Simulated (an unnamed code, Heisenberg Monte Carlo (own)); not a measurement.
# NiF3: a mean-field model with two kinds of site, by hand

Given the couplings of NiF3, at what temperature do the two kinds of site order in mean field, and which carries the larger order?

Program: the unnamed code. Level of theory: LDA with U = 6 eV on Ni d; plane-wave spin-polarised DFT, collinear, default PAW files, exchange couplings from one run's states. Results are calculated unless marked as measured.

In doubt: couplings from runs with rigid moments are approximate, which bears on exchange couplings and what follows from them.

### 1. Starting point

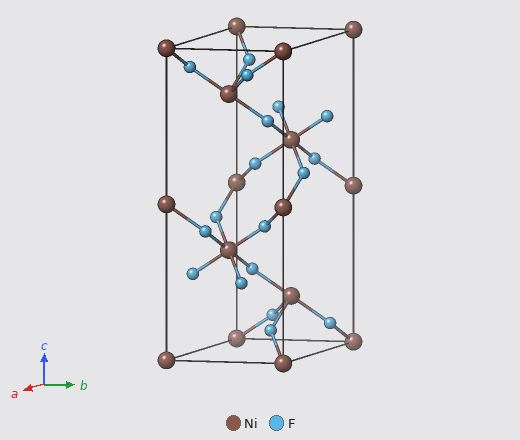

The starting structure, seen from a free direction (nickel brown, fluorine blue). This picture shows the conventional cell, with its axes. Bonds to atoms that aren't drawn are left out. Some periodic images of atoms are drawn too.

### 2. The couplings

Input file input.yaml:

```yaml
crystal:
  lattice:
    - [2.3766145019, 1.3721390224, 4.3217485407]
    - [-2.3766145019, 1.3721390224, 4.3217485407]
    - [0.0, -2.7442780448, 4.3217485407]
  atoms:
    - { symbol: Ni, position: [0.0, 0.0, 0.0], spin: 0.4 }
    - { symbol: Ni, position: [0.5, 0.5, 0.5], spin: 1.6 }
    - { symbol: F, position: [0.61914523, 0.23917121, 0.89952016] }
    - { symbol: F, position: [0.89952016, 0.61914523, 0.23917121] }
    - { symbol: F, position: [0.23917121, 0.89952016, 0.61914523] }
    - { symbol: F, position: [0.38085477, 0.76082879, 0.10047984] }
    - { symbol: F, position: [0.10047984, 0.38085477, 0.76082879] }
    - { symbol: F, position: [0.76082879, 0.10047984, 0.38085477] }
magnetization:
  spin_polarized: true
kpoints:
  mp_grid: { grid: [8, 8, 8] }
  band_path:
    path:
      - [0.0, 0.0, 0.0]
      - [0.5, 0.5, 0.5]
      - [0.7661307476, 0.2338692524, 0.5]
      - [0.5, -0.2338692524, 0.2338692524]
      - [0.5, 0.0, 0.0]
      - [0.0, 0.0, 0.0]
      - [0.3669346262, -0.3669346262, 0.0]
    npoints: 11
hamiltonian:
  xc: lda
  hubbard:
    sites: [{ species: Ni, l: d, u_eff: 6.0, starting_ns: occupation_matrices }]
    projectors: ortho-atomic
scf:
  occupations: { method: fermi_dirac, width: 0.05 }
  lower_state_search: "off"
output:
  write_bands: true
  eigenstates:
    nscf_kmesh: { grid: [8, 8, 8] }
    top_band: c58
    exchange_couplings: { magnetic: [{ species: Ni }] }
checkpoint:
  read: ground.run
```

The run is started by

```console
> dft run input.yaml --threads 4 --pin off --max-ram 8192MiB --backend cpu --events-out ev --progress --plain --runs-dir out
```

Numbers of over 12 decimals in the logs are rounded to 6 here.

Log:

```text
[...]
k-point 0 ↑: bands = [... 35 lower, 2.5400, 2.5400, 2.5444, 3.1222, 3.1222, 5.1035, 5.1035, 10.9502, ... 5 higher]
  k-point 1 ↑: bands = [... 35 lower, 2.4813, 2.5895, 2.6000, 3.0815, 3.1433, 5.0189, 5.0261, 11.2140, ... 5 higher]
  k-point 2 ↑: bands = [... 35 lower, 2.4533, 2.6589, 2.6806, 3.0323, 3.2128, 4.7800, 4.8249, 11.9222, ... 5 higher]
  k-point 89 ↓: bands = [... 35 lower, 2.6696, 2.8653, 2.8653, 5.3741, 5.3741, 7.9232, 7.9232, 13.4120, ... 5 higher]
Occupation matrices written to <dir>
[key lines of the parts left out:]
SCF converged after 22 iterations
Magnetization: 2.0000 μB (40.0000 up, 38.0000 down)
Free energy (F): -16300.233943 eV
Fermi energy:    3.829710 eV
```

Wall time 9.8 min (4 threads of AMD EPYC 9R14 (Zen 4), shared host); peak memory 2.2 GiB.

This run about the ferromagnetic state, at constrained moments, gave the couplings below, with E = −Σ J_ij e_i·e_j over ordered pairs of unit vectors. The magnetic atoms fall into two kinds: Ni(A) (Ni1) and Ni(B) (Ni2). For one atom of each kind the table lists the shells whose term z × |J| reaches 10 % of the larger total from either end (a cut chosen so that the result stays within 4 % of the full sum); s is +1 for parallel and −1 for opposed moments in this state.

| from | to | distance (Å) | z | s | J (meV) | z s J (meV) |
| --- | --- | --- | --- | --- | --- | --- |
| Ni(A) | Ni(B) | 3.49 | 6 | +1 | 5.65 | 33.9 |
| Ni(B) | Ni(A) | 3.49 | 6 | +1 | 5.65 | 33.9 |
| Ni(B) | Ni(B) | 4.75 | 6 | +1 | -0.899 | -5.39 |

### 3. The molecular fields

Let m_A and m_B be the thermal means along each atom's own direction. Each pair counts twice, so an atom of kind a feels h_a = 2 Σ_b M_ab m_b, with M_ab the sum of z s J from a to the atoms of kind b. For classical unit spins m_a ≈ h_a/(3 k_BT) near the transition, so order sets in where k_BT = (2/3) λ, with λ the largest eigenvalue of M.

| M (meV) | to Ni(A) | to Ni(B) |
| --- | --- | --- |
| from Ni(A) | 0 | 33.90 |
| from Ni(B) | 33.90 | -5.394 |

λ = (M_AA + M_BB)/2 + √[((M_AA − M_BB)/2)² + M_AB M_BA] = -2.697 + √[(2.697)² + 1149] = 31.3 meV, so T = 2 × 31.31 / (3 × 0.08617) = 242 K. The program, with all shells, gives 239 K.

### 4. What came out

| Quantity | Value |
| --- | --- |
| largest eigenvalue of M | 31.3 meV |
| mean-field temperature by hand | 242 K |
| mean-field temperature of the program | 239 K |

In words: The 2 × 2 matrix gives a mean-field temperature of 242 K, 1.3 % from the program's value. The eigenvector has m_B/m_A = 0.92: just below the transition both kinds order alike. With fluctuations the other estimates are 152 K by Tyablikov, 157 K by Monte Carlo (own code), smoothed heat-capacity peak and 176 K by its susceptibility peak.

**Limits.** On simple test lattices, Monte Carlo cells of this size put the heat-capacity peak about 5 % under the transition. In sibling runs with other settings (the kind of rotation and the Hubbard U; 6 of 6 at rigid moments) the mean-field temperature, where this order stays the lowest by its couplings, runs from 85.8 to 529 K. This exercise is set only for crystals whose listed pairs give the program's mean-field value within 4 %, so that agreement is no test of the method. Temperatures are for classical spins of fixed length. Moments collapsed or turned in other starts, so a Heisenberg model is a rough guide here. The cell is a computed entry of a database, at its computed volume; whether it is the phase that this substance takes at low temperature was not checked, so the results belong to this structure alone. The program's own search for lower states was off in the run that this rests on.

[Logs and program files are shortened in this print: banners, set-up blocks, solver, clock and traceback lines can be left out without a mark of their own.]

[Logs are printed without paths, hosts, clocks, repeated set-up lines and the standing remarks that a program may print on its own settings, such as how far it seeks lower states.]

[Hosts, paths, dates, database ids (printed as entryN), source tags and the programs' standing remarks are cut or masked in the printed files.]

[Where a cell is said to come from a database of computed structures, the database is the Materials Project.]
